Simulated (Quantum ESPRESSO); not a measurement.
# Valence photoemission of Na₂S: which shell makes which peak

Na₂S (space group Fm3̄m, No. 225), with a = 6.547 Å. Computed with PBE in Quantum ESPRESSO (a plane-wave cutoff of 544 eV and 8 × 8 × 8 k-points). Each shell's density of states is weighted with its atomic cross section and broadened (Gaussian of 0.45 eV, Lorentzian of 0.05 eV).

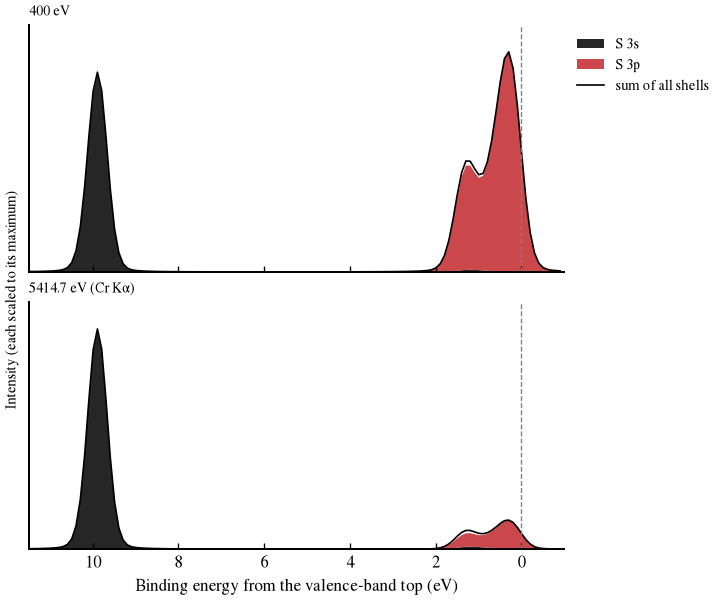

At 400 eV the plotted intensity is mainly S 3p (66 %) with S 3s (32 %). At 5414.7 eV the plotted intensity is mostly S 3s (79 %) with S 3p (19 %). The share of S 3s grows the most on going to the higher photon energy. Between 400 and 5414.7 eV the cross section per electron falls by a factor of 2600 for S 3p and of 300 for S 3s. Another strong line lies outside the plot: Na 2p at 22.2 eV.

Measured spectra hold satellites and a background too, and their peaks are shifted by self-energy effects.

Wall times in the study that this comes from, which may hold more runs than are used here (PBE, Na2S, 3 atoms, k-mesh 8×8×8, cutoff 544.2 eV), all on 4 MPI ranks of Arm Neoverse V2, shared host:

| program | run | wall time |
| --- | --- | --- |
| Quantum ESPRESSO's pw.x | SCF | 6.6 s |
| Quantum ESPRESSO's projwfc.x | projections | 1 s |

Each time is that of one step. Some steps read the files of earlier runs, which need not all be listed here.

[This study's Quantum ESPRESSO runs used version 7.5.]
